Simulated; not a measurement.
Run report: Si5H2, single-point calculation

System: Si5H2.
Method: RKS wB97/def2-mTZVP.

Some settings of this run were made unusual or wrong on purpose. The geometry was changed on purpose from one at this level: B3LYP-D4/def2-SVP.

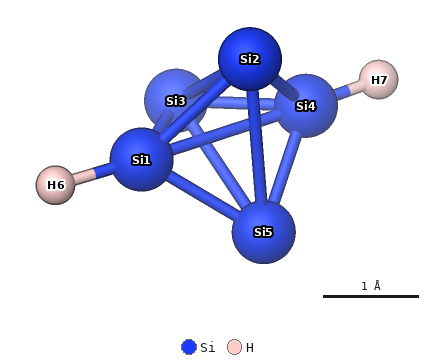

Figure 1. The structure as given in the input (ball-and-stick view, seen at a tilt; atoms are numbered from 1 in the order of the input). Bond lengths as drawn: H–Si 0.91 to 1.02 Å and Si–Si 1.43 to 1.99 Å.

## What the run reported

| quantity | value |
| --- | --- |
| outcome | converged |
| total energy | −39340.9001 eV |
| SCF solution under orbital rotations | stable |
| hardware | 4 threads of Arm Neoverse V2, 23 GiB of memory available, shared host |
| wall time | 14 s (CPU time 53 s) |
| peak memory | 0.53 GiB |

## Diagnosis

The input was spoiled on purpose: squeeze. The program still converged; that alone doesn't make its numbers results for the intended system.

## Input file
```yaml
crystal:
  periodic: [false, false, false]
  atoms:
    - {symbol: Si, position_ang: [0.336670, -0.062984, -0.995500]}
    - {symbol: Si, position_ang: [0.400683, -1.101977, 0.265770]}
    - {symbol: Si, position_ang: [-0.973000, 0.091020, -0.454576]}
    - {symbol: Si, position_ang: [-0.392784, 0.062979, 0.853284]}
    - {symbol: Si, position_ang: [0.667692, 0.866540, 0.161826]}
    - {symbol: H, position_ang: [0.662166, -0.123936, -1.958452]}
    - {symbol: H, position_ang: [-0.772512, 0.123936, 1.678676]}
basis:
  gaussian: {orbitals: def2-mTZVP, fitting: {mean_field: cc-pVTZ-jkfit}}
hamiltonian: {xc: {name: wB97}}
accuracy: high
```

Launch command:
```bash
dft run in.yaml --threads 4 --pin off --events-out ev --progress --plain --max-ram 3916MiB
```

## Output
```
Functional definition: wB97
  name "wB97"
  cite "Chai & Head-Gordon, J. Chem. Phys. 128, 084106 (2008) doi:10.1063/1.2834918"
  cite "Becke, J. Chem. Phys. 107, 8554 (1997) doi:10.1063/1.475007"
  parameter omega = 0.4/bohr
  parameter cx1 = 1.13116
  parameter cx2 = -2.74915
  parameter cx3 = 12.0900
  parameter cx4 = -5.71642
  parameter css1 = -2.55352
  parameter css2 = 11.8926
  parameter css3 = -26.9452
  parameter css4 = 17.0927
  parameter cos1 = 3.99051
  parameter cos2 = -17.0066
  parameter cos3 = 1.07292
  parameter cos4 = 8.88211
  # The coefficients of nought are those of the uniform gas.
  exchange = spin_sum(e_x_unif_sr(omega)*poly(b97_u_x, 1, cx1, cx2, cx3, cx4)) + exact_x_lr(omega)
  correlation = spin_sum(e_c_pw_same_spin*poly(b97_u_same, 1, css1, css2, css3, css4))
      + integral(e_c_pw_opposite_spin*poly(b97_u_opposite, 1, cos1, cos2, cos3, cos4))
665 factors; integrals over basis functions are off by at most 1.7e-1 eV
665 factors; integrals over basis functions are off by at most 4.0e-6 eV
mean field evaluation 1: about -39327.3536 eV, gradient 7.5e1 eV
mean field evaluation 2: about -39329.4778 eV, gradient 7.2e1 eV
mean field evaluation 4: about -39340.8845 eV, gradient 1.4e0 eV
mean field evaluation 8: about -39340.9001 eV, gradient 8.7e-2 eV
mean field evaluation 16: about -39340.9001 eV, gradient 2.1e-5 eV
mean field -39340.90011577 eV, -1445.7514130346 hartree, gradient 6.7e-8 eV, S^2 0.000000; 0 other end points of the search recorded, 0 dependent functions left out
reference -39340.90011493 eV, -1445.7514130038 hartree; 36, 36 occupied and 80, 80 virtual orbitals, 665 factors
Total energy: -39340.90011493 eV, -1445.7514130038 hartree
```
